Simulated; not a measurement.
# Charge state −1 of Mg_Sc in MgSc2S4 (Fd-3m), part 2 of 2

Wanted: the geometry of Mg_Sc at charge −1 in MgSc2S4 (Fd-3m), and the states that it brings. We take a cell of 56 host atoms with 1 Sc taken out and 1 Mg put in.

Plane-wave PAW DFT, PBEsol; relaxation and single points of a defect supercell at fixed charge in a uniform background.

So far: The structure; Relaxing the atoms, PBEsol.

**3. Levels and charges at this geometry**

Level of this step: plane-wave PAW DFT, PBEsol; single point of a charged defect supercell on the structure relaxed with PBEsol.

The relaxed structure is kept and the sampling changed to a 2×2×2 shifted mesh. This run also reports how far each state near the gap is spread.

The sampling is now a 2×2×2 shifted mesh.

The input, qm1.point/input.yaml:

```yaml
crystal:
  checkpoint: "../qm1.relax.run"
  host: checkpoint
total_charge: -1
basis:
  ecutwfc: 420
  xc_grid: 2
hamiltonian:
  xc: pbesol
kpoints:
  mp_grid: { grid: [2, 2, 2], shift: [0.5, 0.5, 0.5] }
scf:
  occupations: { method: fermi_dirac, width: 0.01 }
  max_iter: 80
output:
  forces: true
  eigenvalues: true
  charged_corrections:
    epsilon: 6.61
    static_epsilon: 15.67
    defect_position: [0.625, 0.375, 0.375]
  eigenstates: { localisation: true }
  populations: true
  band_densities: [{ bands: [v1, v1] }, { bands: [c1, c1] }]
  write_density: true
  write_potential: true
  volumetric_format: npy
  elf: true
checkpoint:
  read: "../qm1.relax.run"
  write: "../qm1.point.run"
  compress: false
  write_wavefunctions: false
  write_every: 100000
```

Started as:

```
$ dft run input.yaml --threads 4 --pin off --max-ram 7536MiB --backend cpu --events-out ev --progress --plain --runs-dir out
```

Numbers of over 12 decimals in the logs are rounded to 6 here.

What it wrote:

```text
[...]
crystal.checkpoint: the structure is that of <dir>, a `relax` run, at its step 4: its result, under pbesol at a charge of -1 e; 56 atoms read, 0 with a starting moment; crystal.structure_sha256 for this input is
[...]
Crystal: 56 atoms, lattice volume = 1184.527 Å³
Basis set: ecut = 420 eV, 23031 PW (Γ), exchange–correlation on 144×144×144 points (8 copies of the dense FFT grid, shifted against one another)
Bands: 280, of which v1, the nominal top of the filled ones, is band 224 counted from 1 (223 counted from 0)
Symmetry: 1 space group operations
[...]
k-points: 4 of 8 (time reversal used)
[...]
Stability of the state it starts from, as read at its close in the unpolarized treatment: not read negative (Ritz values of 1 − χ₀K, real part plus size of imaginary part, from 1.1 to 1.6, by its mixing steps under no symmetry)
[...]
iter 1 solved again at ethr=1.21e-6 eV; its pass at ethr=3.10e-3 eV (dr2=5.42e-3 eV) is discarded
[...]
SCF iter   7: F=-77288.865592 eV  HF=-77288.865592 eV  |F-HF|=5.14e-9  |Δ(HF+E_count)|=   2.46e-8  Δρ=8.99e-7  dr2=1.84e-8  ethr=2.23e-11  ⟨swp⟩=8.0  Hψ=6101  notcnv=0
SCF 1 converged in 7 iterations: F = -77288.865592 eV  dr2 = 1.84e-8
[...]
SCF converged after 7 iterations
Free energy (F): -77288.865592 eV
[...]
Internal energy: -77288.865592 eV  (E = F + TS)
E sigma→0 (E₀):  -77288.865592 eV
Fermi energy:    6.703177 eV
[...]
--- Forces (eV/Å), atoms counted from 1 ---
  atom   1  Mg    -0.00015217    -0.00496780    -0.00662935
  atom   2  Mg    -0.00348131    -0.00280125    -0.00189035
  [... 8 atoms left out ...]
  atom  11  Sc    -0.00119318     0.00253495     0.00304379
  [... 1 atom left out ...]
  atom  13  Sc     0.00386469     0.00200487    -0.00549037
  [... 4 atoms left out ...]
  atom  18  Sc     0.00282018    -0.00369262     0.00027590
  [... 4 atoms left out ...]
  atom  23  Mg    -0.00242558     0.00230512    -0.00005802
  [... 7 atoms left out ...]
  atom  31  S      0.00411251     0.01227563     0.01048107
  [... 8 atoms left out ...]
  atom  40  S      0.00113445     0.00505573     0.00859453
  atom  41  S     -0.00471369    -0.00837974    -0.00785887
  [... 5 atoms left out ...]
  atom  47  S     -0.00070445    -0.00807738    -0.00516294
  [... 3 atoms left out ...]
  atom  51  S     -0.00064833    -0.00425685    -0.01052475
  [... 3 atoms left out ...]
  atom  55  S      0.00220960     0.00758989     0.00754547
  [... 1 atom left out ...]
  max |Σ_I F_I| component: 8.52e-6 eV/Å
--- Charged-cell corrections in eV (Makov–Payne, q = -1.000 e, ε = 6.610 of the electrons, 15.670 with the ions) ---
[...]
E_corr1          = +0.292086  (monopole, q²α_M/2εL)
  F Makov-Payne    = n/a  (the rows are of the electrons' constant alone; dft place-levels tells what screens the charge)
[...]
--- Band table (eV) ---
[...]
[... further k-points left out ...]
--- Löwdin populations: 56 sites ---
  site symbol       q [e]
     0     Mg      8.5624
     1     Mg      8.5632
  [... 8 atoms left out ...]
    10     Sc     10.1922
  [... 1 atom left out ...]
    12     Sc     10.1932
  [... 4 atoms left out ...]
    17     Sc     10.1932
  [... 4 atoms left out ...]
    22     Mg      8.5435
  [... 7 atoms left out ...]
    30      S      6.8569
  [... 8 atoms left out ...]
    39      S      6.8577
    40      S      6.8570
  [... 5 atoms left out ...]
    46      S      6.8576
  [... 3 atoms left out ...]
    50      S      6.8578
  [... 3 atoms left out ...]
    54      S      6.8579
  [... 1 atom left out ...]
  spilling = 0.005221 (of n_electrons = 448.000000)
--- Band densities, each state counted as filled ---
  window                                       electrons  max residual (eV)  cut levels
  bands: [v1, v1]                               2.000000             1.4e-9           1
  bands: [c1, c1]                               2.000000             2.9e-4           0
```

Elapsed: 1.7 min, on 4 threads of Arm Neoverse V2, shared host; peak memory 5.3 GiB; 6.8 min of CPU time.

Reading the cycles: dr2 is the Hartree energy of the density residual (eV), the measure of convergence; HF is the Harris–Foulkes estimate of the energy, which meets the free energy F at convergence.

Under PBEsol at a 2×2×2 shifted mesh the largest force component on this structure is 0.01 eV/Å.

States next to the filling edge at the first k-point, on the run's own zero (eigenstates.tsv). The participation number counts the atoms that a state is spread over, of 56; bands count from 0.

```tsv
spin	band	energy (eV)	occupation	participation	largest share on	share
both	218	5.250	2.00	25.9	S41	0.08
both	219	5.397	2.00	33.4	S43	0.06
both	220	5.416	2.00	34.7	S30	0.04
both	221	5.421	2.00	29.4	S41	0.08
both	222	5.705	2.00	36.3	S41	0.05
both	223	5.710	2.00	36.6	S41	0.05
both	224	7.686	0.00	35.1	Sc9	0.05
both	225	7.825	0.00	22.4	Sc24	0.10
both	226	7.828	0.00	26.0	Sc14	0.06
both	227	7.997	0.00	23.9	Sc13	0.07
both	228	8.034	0.00	30.2	Sc21	0.05
```

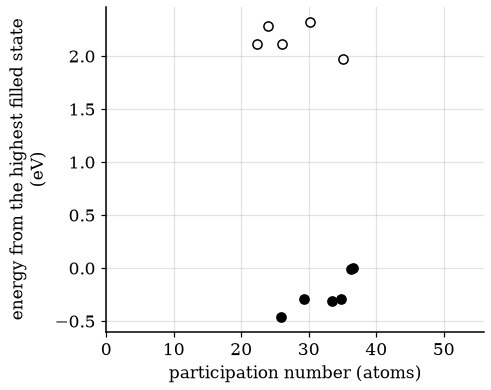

States next to the filling edge at the first k-point: energy against spread. Filled marks are occupied, open marks empty.

Under PBEsol at the first k-point of a 2×2×2 shifted mesh, the highest filled state is spread over 37 of 56 atoms, and the lowest empty one, 1.98 eV above it, is spread over 35 of 56 atoms.

Valence electrons by atom (Löwdin), nearest atoms first, with the excess over far atoms of the same element, which can also hold differences between inequivalent host sites (the log counts sites from 0):

```tsv
atom	distance from the centre (Å)	electrons	excess
Mg23	0.01	8.543	-0.019
S41	2.58	6.857	0.141
S55	2.58	6.858	0.142
S51	2.58	6.858	0.142
S40	2.59	6.858	0.142
S47	2.59	6.858	0.142
S31	2.59	6.857	0.141
Sc13	3.70	10.193	0.002
```

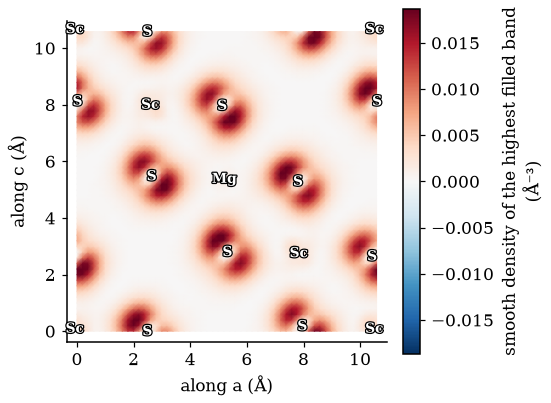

Smooth density of the highest filled band in the ac plane at fractional y = 0.375, through the centre, with atoms of Sc and Mg and S within 0.45 Å of it.

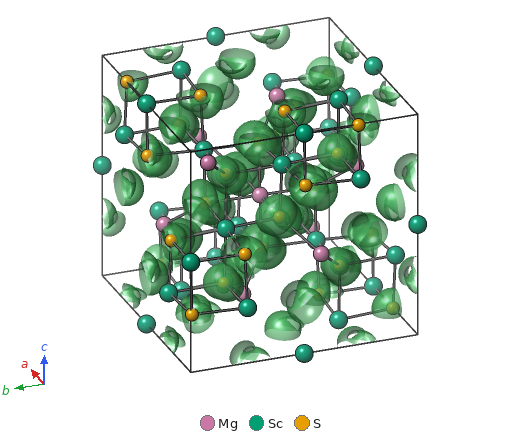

Surface of smooth density of the highest filled band = 0.0054 Å⁻³, which holds about 50 % of the integral of its size. Bonds to atoms that aren't drawn are left out.

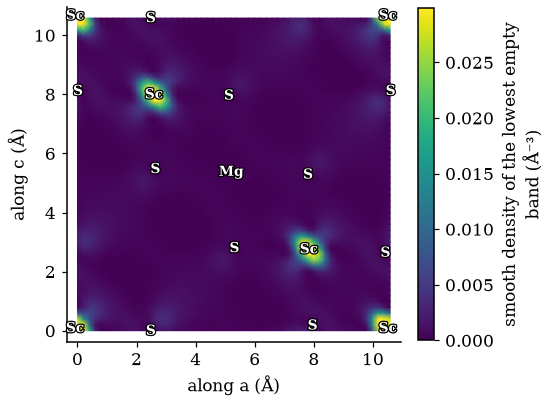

Smooth density of the lowest empty band in the ac plane at fractional y = 0.375, through the centre, with atoms of Sc and Mg and S within 0.45 Å of it.

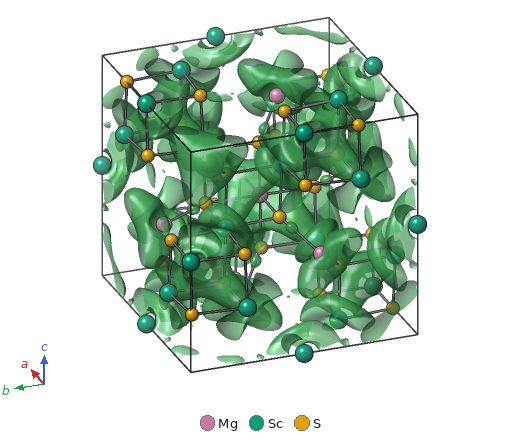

Surface of smooth density of the lowest empty band = 0.0021 Å⁻³, which holds about 70 % of the integral of its size. Bonds to atoms that aren't drawn are left out.

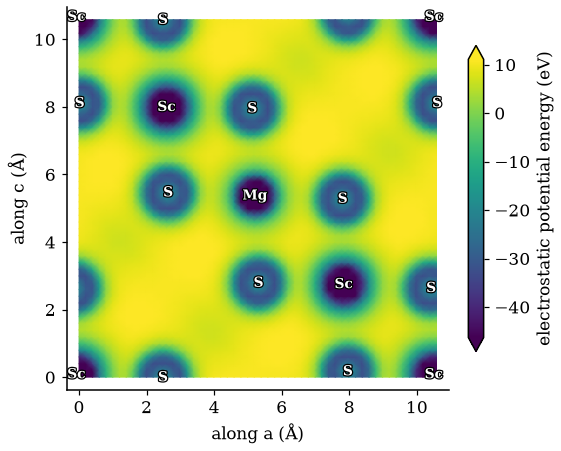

Electrostatic potential energy in the ac plane at fractional y = 0.375, through the centre, with atoms of Sc and Mg and S within 0.45 Å of it. With pseudopotentials it is smooth inside the atoms' cores, unlike the true potential.

From the caveats of place-levels on the PBEsol run of this state at a 2×2×2 shifted mesh, each cut to its opening words:

- charge −1: how wide its charge is, is not read beside other atoms or cores, and a band state would take no correction

**4. What came out**

| Quantity | Value |
| --- | --- |
| charge | −1 |
| total moment | none, the run has no spin polarisation |
| energy gained in the first finished relaxation of this state as set up | 0.62 eV, from the randomly displaced start |
| largest displacement from the ideal sites | 0.03 Å |
| neighbours of Mg23 | S 2.58, S 2.58, S 2.58, S 2.59, S 2.59, S 2.59 Å |
| move of Mg23 off its site | 0.00 Å |
| highest filled state at the first k-point | spread over 37 of 56 atoms |
| lowest empty state at the first k-point | 1.98 eV above it, spread over 35 of 56 atoms |

**Reading.** At charge −1 the cell relaxes by 0.62 eV from its start (a figure that depends in part on that start) in its first finished relaxation; after the last one (PBEsol) atoms stand up to 0.03 Å from the ideal sites; at the first k-point the highest filled state is spread over 37 of 56 atoms and the lowest empty one lies 1.98 eV above it. place-levels (PBEsol) holds charge −1 at 0 μB, and puts (0/−1) at 0.01 eV above the valence top, with a gap of 1.46 eV. The energy fell by 0.623 eV from the randomly displaced start; against the sites as typed, Sc11 ends farthest off, by 0.03 Å, once the mean shift is taken out. Against a neutral run at the same places, place-levels reads the difference in charge as wide (4.27 Å where it is widest against the cell, wide from 1.83 Å); the carrier so read can be that of either run. Keep in mind: PBEsol makes the gap too small and tends to spread out bound carriers.

[Logs are printed without paths, hosts, clocks, repeated set-up lines and the standing remarks that a program may print on its own settings, such as how far it seeks lower states.]

[Hosts, paths, dates, database ids (printed as entryN), source tags and the programs' standing remarks are cut or masked in the printed files.]

[A defect's name tells the site on which it was built; relaxed atoms can leave that site.]

[For some hosts the program warned that the k-mesh of the response run may be too coarse for force constants and the static dielectric constant; such warnings are not shown here.]
